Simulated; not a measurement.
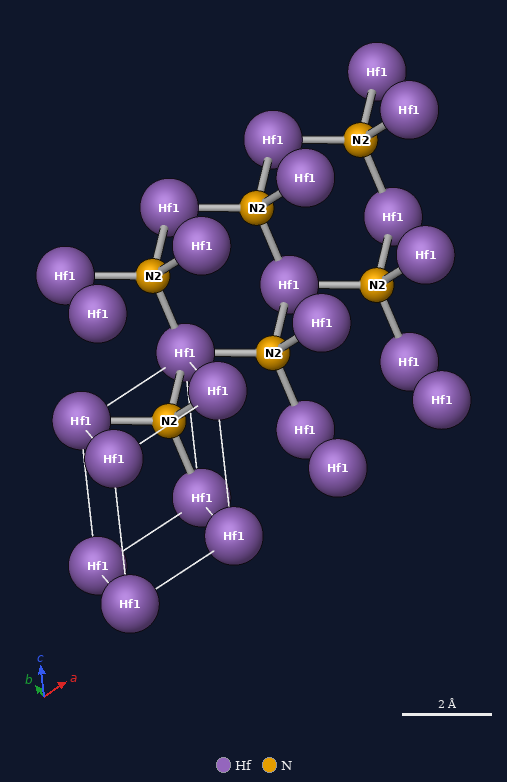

Figure 1. The structure (ball-and-stick view of the cell of the calculation, repeated 3 × 1 × 2, seen slightly off an axis; atoms are numbered from 1 in the order of the input).

Single-point calculation, with input and output: HfN

- system: HfN (P1, 2 atoms in the cell)
- method: DFT LDA, scalar-relativistic, plane waves, PAW, no spin polarisation

The structure derives from a Materials Project entry. It belongs to a series of runs on one base structure; here: all atoms moved at random, sigma 0.1 A a component. Figures and captions count atoms from 1; the log counts them from 0 in places.

Input file
```yaml
crystal:
  lattice:
    - [0.0, 2.4146129759, 2.4146129759]
    - [2.4146129759, 0.0, 2.4146129759]
    - [2.4146129759, 2.4146129759, 0.0]
  atoms:
    - { symbol: Hf, position: [0.0130184542, -0.0067411584, 0.014844701] }
    - { symbol: "N", position: [0.7369815458, 0.7567411584, 0.735155299] }
basis:
  ecutwfc: 420
kpoints:
  mp_grid: { grid: [12, 12, 12] }
hamiltonian:
  xc: lda
scf:
  occupations: { method: gaussian, width: 0.15 }
output:
  forces: true
  stress: true
  eigenvalues: true
```

Run as:
```bash
dft run input.yaml --threads 1 --pin off --max-ram 2560MiB --backend cpu --events-out ev --progress --plain --runs-dir out
```

Output
```
Engine: dft, x86_64-unknown-linux-gnu
Pseudopotentials: kind: paw
Pseudopotential: Hf, paw, valence charge 26, recommended cutoff 420 eV (normal), Hf.paw
Pseudopotential: N, paw, valence charge 5, recommended cutoff 420 eV (normal), N.paw
Functional definition: SPW92
  exchange = slater_x
  correlation = pw_c
Crystal: 2 atoms, lattice volume = 28.156 Å³
Basis set: ecut = 420 eV, 537 PW (Γ)
Bands: 20, of which v1, the nominal top of the filled ones, is band 16 counted from 1 (15 counted from 0)
Symmetry: 1 space group operations
Space group: P1 (ITA 1), of the structure as read, at distance tolerance 3.0e-5 Å
k-points: 868 of 1728 (time reversal used)
Non-local potential: Hf, projectors of the file, l = 0: 3, l = 1: 2, l = 2: 2, l = 3: 3
Non-local potential: N, projectors of the file, l = 0: 2, l = 1: 2, l = 2: 1
PAW form: soft (Blöchl's): semilocal exchange-correlation on the pseudo side does not see the compensation charge
PAW frozen core: Hf, regenerated for the run's functional, and the local potential with it (the file was generated under x = pbe(κ = 0.804, μ = 0.2195149727645171), c = pbe(β = 0.06672455060314922))
PAW frozen core: N, regenerated for the run's functional, and the local potential with it (the file was generated under x = pbe(κ = 0.804, μ = 0.2195149727645171), c = pbe(β = 0.06672455060314922))
PAW one-centre angular grid: Hf, 590 points (default); XC on 64 Gauss nodes
PAW one-centre angular grid: N, 110 points (default); XC on 64 Gauss nodes
Initial density: superposition of atomic densities (neutral atoms: chi_scale 0, normalization atom), corrected by the library's trained network
Initial wavefunctions: pseudopotential atomic-orbital guess
Functional: x = slater, c = lda
SCF iter   1: F=—  HF=-15853.772018 eV  |F-HF|=—  |Δ(HF+E_count)|=         —  Δρ=1.41e-2  dr2=6.07e-2  ethr=1.77e-3  ⟨swp⟩=4.3  Hψ=67361  notcnv=0
preconditioner: auto → Kerker (q_TF=auto, 2.772 Å⁻¹)  [metal: Δε(μ)=0.003 eV  Ē_g=18.454 eV  σ=0.150 eV  W_gap=0.01  n_scr=14 (ndim 8)  ℏωp=37.7 eV  f_vac=0.001  D(μ)=0.70/eV (n_scr^D=0)]
SCF iter   2: F=—  HF=-15853.758381 eV  |F-HF|=—  |Δ(HF+E_count)|=   1.36e-2  Δρ=4.13e-3  dr2=3.58e-3  ethr=1.96e-4  ⟨swp⟩=1.0  Hψ=24333  notcnv=0  defer=3
SCF iter   3: F=—  HF=-15853.757840 eV  |F-HF|=—  |Δ(HF+E_count)|=   5.40e-4  Δρ=2.13e-3  dr2=1.05e-3  ethr=1.16e-5  ⟨swp⟩=2.0  Hψ=24481  notcnv=0  defer=3
SCF iter   4: F=—  HF=-15853.757660 eV  |F-HF|=—  |Δ(HF+E_count)|=   1.80e-4  Δρ=1.09e-3  dr2=3.01e-4  ethr=3.38e-6  ⟨swp⟩=2.2  Hψ=28802  notcnv=0  defer=3
SCF iter   5: F=—  HF=-15853.757609 eV  |F-HF|=—  |Δ(HF+E_count)|=   5.15e-5  Δρ=3.64e-4  dr2=3.59e-5  ethr=9.72e-7  ⟨swp⟩=2.1  Hψ=26947  notcnv=0  defer=3
SCF iter   6: F=—  HF=-15853.757607 eV  |F-HF|=—  |Δ(HF+E_count)|=   2.00e-6  Δρ=8.68e-5  dr2=1.64e-6  ethr=1.16e-7  ⟨swp⟩=2.2  Hψ=26088  notcnv=0  defer=3
SCF iter   7: F=—  HF=-15853.757605 eV  |F-HF|=—  |Δ(HF+E_count)|=   1.20e-6  Δρ=2.58e-5  dr2=1.77e-7  ethr=5.29e-9  ⟨swp⟩=2.3  Hψ=31589  notcnv=0  defer=3
SCF iter   8: F=-15853.757605 eV  HF=-15853.757605 eV  |F-HF|=1.31e-9  |Δ(HF+E_count)|=   1.86e-7  Δρ=6.30e-6  dr2=1.12e-8  ethr=3.23e-10  ⟨swp⟩=5.9  Hψ=69843  notcnv=0
SCF 1 converged in 8 iterations: F = -15853.757605 eV  dr2 = 1.12e-8
  greatest PAW one-centre occupation: 0.998 electrons in one spin orbital (limit 2), on the Hf atom at site 0 (counted from 0), in its partial waves of l = 3
```

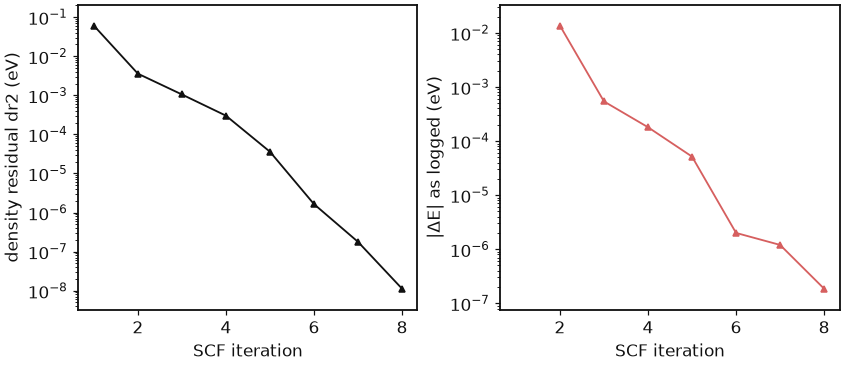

Figure 2. Convergence of the self-consistent field: density residual dr2 and size of the energy change against the SCF iteration. The residual falls at every step.

```
SCF converged after 8 iterations
Free energy (F): -15853.757605 eV
Harris-Foulkes:  -15853.757605 eV  (|F-HF|=1.31e-9)
Internal energy: -15853.749673 eV  (E = F + TS)
E sigma→0 (E₀):  -15853.753639 eV
Entropy (-TS):   -0.007932 eV (-3.966 meV/atom)
Fermi energy:    18.446117 eV
--- Per-component energies (eV) ---
  E_band       = 27.105128
  E_kinetic    = 557.211529
  E_local      = -5538.514389  (includes V_loc(G=0)·N_el)
  E_nonlocal   = -1184.330116
  E_hartree    = 2572.000883
  E_xc         = -357.813636
  E_vxc        = -343.630899  (∫ρ·V_xc dr)
  E_paw        = -6804.978112  (= ΣΔE_a)
  E_vpaw       = 1392.369416  (= ΣTr[D̂ρ^β])
  E_aug_tail   = 0.000090  (compensation charges beyond the density's cutoff)
  E_ewald      = -5099.863207
  E_core_change = 2.537287  (= ΣΔE_core)
  E_smearing   = -0.007932  (= −TS)
  E_closure    = 0.000000  (closes the sum)
  Σ components = -15853.757605   (vs F -15853.757605, Δ=0.00e0)
--- Forces (eV/Å), atoms counted from 1 ---
  atom   1  Hf    -0.39057068    -1.78603925    -0.22123336
  atom   2  N      0.39055890     1.78602011     0.22121970
  max |Σ_I F_I| component: 1.91e-5 eV/Å
--- Stress (GPa, compression-positive) ---
        2.645131      -1.284672      -9.294211
       -1.284672       1.595487      -2.121032
       -9.294211      -2.121032       2.664607
  P = ⅓ Tr σ = 2.3017 GPa (23.017 kbar)
--- Band table (eV; the first three rows and the last of 868) ---
  k-point 0: bands = ["-43.8542", "-12.4809", "-12.4470", "-12.4197", "2.1263", "6.1573", "6.1583", "6.1613", "6.2320", "6.2407", "6.2537", "6.3186", "12.6368", "12.7153", "13.0595", "17.9576", "20.6526", "20.6741", "24.3476", "25.7431"]
  k-point 1: bands = ["-43.8523", "-12.5202", "-12.4572", "-12.4248", "2.2315", "6.1574", "6.1601", "6.1633", "6.2309", "6.2384", "6.2498", "6.3229", "12.5122", "12.7864", "13.1030", "18.2937", "20.5131", "20.5298", "24.6071", "25.7397"]
  k-point 2: bands = ["-43.8472", "-12.6351", "-12.4753", "-12.4385", "2.5135", "6.1580", "6.1649", "6.1683", "6.2254", "6.2350", "6.2408", "6.3318", "12.2526", "13.0131", "13.2166", "19.0508", "20.2367", "20.3343", "25.0421", "25.3685"]
  k-point 867: bands = ["-43.8280", "-12.9594", "-12.5561", "-12.5111", "3.1440", "6.1757", "6.1773", "6.1969", "6.2063", "6.2107", "6.2542", "6.3339", "12.6544", "13.0001", "13.2250", "20.7321", "21.0280", "21.6117", "22.9291", "24.8049"]
```

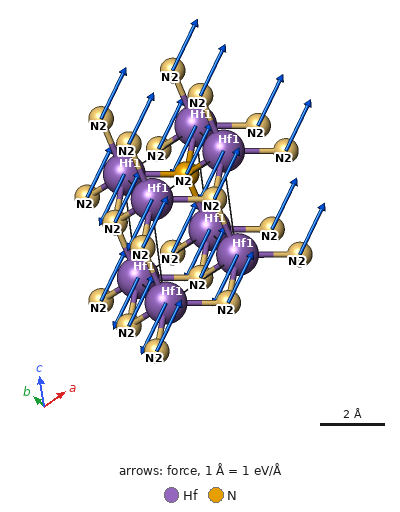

Figure 3. Forces on the atoms as blue arrows (ball-and-stick view of the cell of the calculation, seen slightly off an axis; neighbours outside the cell are drawn fainter; atoms are numbered from 1 in the order of the input). The largest act on Hf1 (1.84 eV/Å); N2 (1.84 eV/Å). The geometry is not a stationary point of this energy.

Results in brief

```tsv
quantity	value
outcome	converged
space group (tolerance 0.01 Å)	P1 (1)
electrons treated	31
free energy	−15853.7576 eV
Fermi energy	18.446 eV
gap on the k-point mesh	none (metallic)
pressure	2.30 GPa
largest force (length of the vector)	1.842 eV/Å
hardware	1 thread of Intel Xeon @ 2.50GHz (Skylake/Cascade Lake), 189 GiB of memory available, shared host
wall time	1.8 min
peak memory	0.76 GiB
```

Remarks

Spin–orbit coupling is left out, which matters for Hf. The cell holds an odd number of electrons but the run has no spin polarisation, so it comes out as a metal.
